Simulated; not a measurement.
# C2H3ClGe: trial inputs and their diagnosis

Aim: try 3 inputs for C2H3ClGe as typed, read how each ends, and find what has to change.

Computed with an electronic-structure code, Gaussian basis. Level: the settings change from run to run.

## 1. The relaxed structure

An earlier PBE0-D4 in a triple-zeta def2 set relaxation fixed the geometry.

SMILES `Cl[C]1=[CH][GeH2]1`, 7 atoms, charge 0, spin multiplicity 1.

Atoms are counted from 1 here; the program's logs count them from 0.

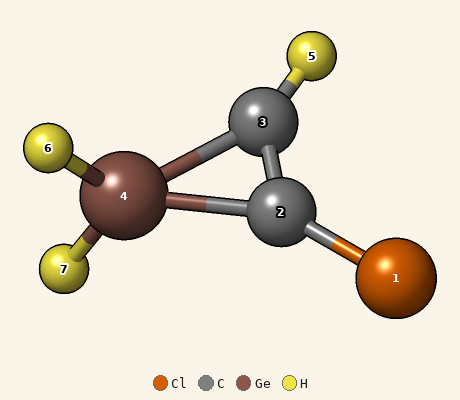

The structure; chlorine orange, carbon grey, germanium brown, hydrogen yellow; atoms are numbered from 1 in the order of the file.

## 2. Input 1

in.yaml

```yaml
crystal:
  periodic: [false, false, false]
  atoms:
    - {symbol: Cl, position_ang: [-1.274080, -2.137499, 0.873293]}
    - {symbol: C, position_ang: [-0.377436, -0.799093, 0.321178]}
    - {symbol: C, position_ang: [-0.158209, 1.248993, -0.414589]}
    - {symbol: Ge, position_ang: [-0.208209, 0.948993, -0.414589]}
    - {symbol: H, position_ang: [1.862078, -0.945941, 0.415944]}
    - {symbol: H, position_ang: [-0.438249, 2.181820, 0.463347]}
    - {symbol: H, position_ang: [-0.403455, 1.177107, -1.915721]}
basis:
  gaussian: {orbitals: "6-31G*"}
hamiltonian: {xc: {name: SPW92}}
accuracy: high
scf: {lower_state_search: light}
output: {forces: true}
```

Launch:

```console
$ dft run in.yaml --threads 2 --pin off --events-out ev --progress --plain --max-ram 4352MiB
```

The program printed, shortened:

```text
Functional definition: SPW92
  name "SPW92"
  cite "Dirac, Proc. Camb. Phil. Soc. 26, 376 (1930) doi:10.1017/S0305004100016108"
  cite "Slater, Phys. Rev. 81, 385 (1951) doi:10.1103/PhysRev.81.385"
  cite "Perdew & Wang, Phys. Rev. B 45, 13244 (1992) doi:10.1103/PhysRevB.45.13244"
[...]
1755 factors; integrals over basis functions are off by at most 4.4e-9 eV
[...]
mean field -69324.90641957 eV, -2547.6433208100 hartree, gradient 5.4e-8 eV, S^2 0.000000; 2 other end points of the search recorded, 0 dependent functions left out
[...]
reference -69324.90642294 eV, -2547.6433209338 hartree; 32, 32 occupied and 58, 58 virtual orbitals, 1755 factors
Total energy: -69324.90642294 eV, -2547.6433209338 hartree
Atom 0 at    -1.274080    -2.137499     0.873293 Å, force    -0.097157    -0.173295    -0.070187 eV/Å
Atom 1 at    -0.377436    -0.799093     0.321178 Å, force     1.916308    -1.472348     0.744455 eV/Å
Atom 2 at    -0.158209     1.248993    -0.414589 Å, force  1938.832794 11676.854338   -13.128903 eV/Å
Atom 3 at    -0.208209     0.948993    -0.414589 Å, force -1939.411276 -11686.345687    12.716135 eV/Å
Atom 4 at     1.862078    -0.945941     0.415944 Å, force    -2.076215     0.451366    -0.228935 eV/Å
Atom 5 at    -0.438249     2.181820     0.463347 Å, force     0.175646     6.423991     2.894345 eV/Å
Atom 6 at    -0.403455     1.177107    -1.915721 Å, force     0.659899     4.261634    -2.926910 eV/Å
Dipole moment:    -0.273530     0.469590    -0.498999 e Å
```

It took 5.5 s on 2 threads of Arm Neoverse V1, shared host.

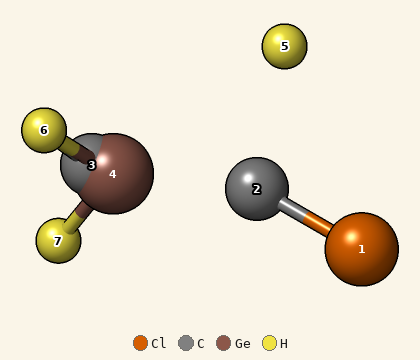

The geometry of this input.

What is wrong: The run converged, but a converged run isn't a right one. One atom was put on top of another. The shortest distance is 0.30 Å (C3–Ge4), against 1.08 Å in the relaxed molecule. Its energy is no property of the relaxed molecule. Fix: restore the atom's position.

## 3. Input 2

in.yaml

```yaml
crystal:
  periodic: [false, false, false]
  atoms:
    - {symbol: Cl, position_ang: [-1.274080, -2.137499, 0.873293]}
    - {symbol: C, position_ang: [-0.377436, -0.799093, 0.321178]}
    - {symbol: C, position_ang: [0.900651, -0.493587, 0.210849]}
    - {symbol: Ge, position_ang: [-0.208209, 0.948993, -0.414589]}
    - {symbol: H, position_ang: [1.862078, -0.945941, 0.415944]}
    - {symbol: H, position_ang: [-0.438249, 2.181820, 0.463347]}
    - {symbol: H, position_ang: [-0.403455, 1.177107, -1.915721]}
basis:
  gaussian: {orbitals: def2-SVPD}
hamiltonian: {xc: {name: PBE1PBE}}
```

Launched as before.

The program printed:

```text
Error: YAML parse error: error: line 13 column 19: hamiltonian.xc: no functional is named "PBE1PBE"; the names, which are not case-sensitive, are SVWN5, SPW92, PBE, PBE0, PBEsol, revPBE, revPBE0, RPBE, rPW86-PBE, HSE06, wPBEh, LC-wPBE, HISS, HF, BLYP, B3LYP, B3LYP5, BHLYP, CAM-B3LYP, r2SCAN, r2SCANh, r2SCAN0, r2SCAN50, B97, wB97, wB97X, wB97X-V, B97M-V, wB97M-V, B2PLYP, B2GP-PLYP, PBE0-DH, PBE-QIDH
  --> <input>:13:19
   |
11 | basis:
12 |   gaussian: {orbitals: def2-SVPD}
13 | hamiltonian: {xc: {name: PBE1PBE}}
   |                   ^ hamiltonian.xc: no functional is named "PBE1PBE"; the names, which are not case-sensitive, are SVWN5, SPW92, PBE, PBE0, PBEsol, revPBE, revPBE0, RPBE, rPW86-PBE, HSE06, wPBEh, LC-wPBE, HISS, HF, BLYP, B3LYP, B3LYP5, BHLYP, CAM-B3LYP, r2SCAN, r2SCANh, r2SCAN0, r2SCAN50, B97, wB97, wB97X, wB97X-V, B97M-V, wB97M-V, B2PLYP, B2GP-PLYP, PBE0-DH, PBE-QIDH
```

Wall time 0.05 s (2 threads of Arm Neoverse V1, shared host).

Diagnosis: The program refused the input. The method's name isn't one that the program takes here. To mend it, name a functional that the program knows.

## 4. Input 3

in.yaml

```yaml
crystal:
  periodic: [false, false, false]
  atoms:
    - {symbol: Cl, position_ang: [-1.274080, -2.137499, 0.873293]}
    - {symbol: C, position_ang: [-0.377436, -0.799093, 0.321178]}
    - {symbol: C, position_ang: [0.900651, -0.493587, 0.210849]}
    - {symbol: Ge, position_ang: [-0.208209, 0.948993, -0.414589]}
    - {symbol: H, position_ang: [1.862078, -0.945941, 0.415944]}
    - {symbol: H, position_ang: [-0.438249, 2.181820, 0.463347]}
    - {symbol: H, position_ang: [-0.403455, 1.177107, -1.915721]}
basis:
  gaussian: {orbitals: cc-pVTZ-PP}
hamiltonian: {xc: {name: LC-wPBE}}
output: {forces: true}
```

Launched as before.

The program printed:

```text
Functional definition: LC-wPBE
  name "LC-wPBE"
  cite "Vydrov & Scuseria, J. Chem. Phys. 125, 234109 (2006) doi:10.1063/1.2409292"
  cite "Heyd & Scuseria, J. Chem. Phys. 120, 7274 (2004) doi:10.1063/1.1668634"
  cite "Ernzerhof & Perdew, J. Chem. Phys. 109, 3313 (1998) doi:10.1063/1.476928"
  cite "Perdew, Burke & Ernzerhof, Phys. Rev. Lett. 77, 3865 (1996) doi:10.1103/PhysRevLett.77.3865"
  parent pbe
  parameter omega = 0.4/bohr
  exchange = pbe_x_sr(omega) + exact_x_lr(omega)
  correlation = pbe_c
Error: <dir> the basis set cc-pVTZ-PP has no functions for Cl
```

Run time: 0.1 s. Hardware: 2 threads of Arm Neoverse V1, shared host.

Diagnosis: Refused before any calculation. The basis set is misnamed or doesn't suit the job. Fix: name an orbital basis set that the library holds for every element here.

## 5. How the tries ended

| input | level | ended | cause | time |
| --- | --- | --- | --- | --- |
| 1 | SPW92/6-31G* | converged | one atom was put on top of another | 5.5 s |
| 2 | PBE1PBE/def2-SVPD | refused | the method's name isn't one that the program takes here | 0.05 s |
| 3 | LC-wPBE/cc-pVTZ-PP | refused | the basis set is misnamed or doesn't suit the job | 0.1 s |

In words: 1 converged, 2 refused. A refusal costs next to no computing time. The dangerous case is the input that converges on a wrong geometry, charge, spin, basis or grid: often only a look at the input shows it.
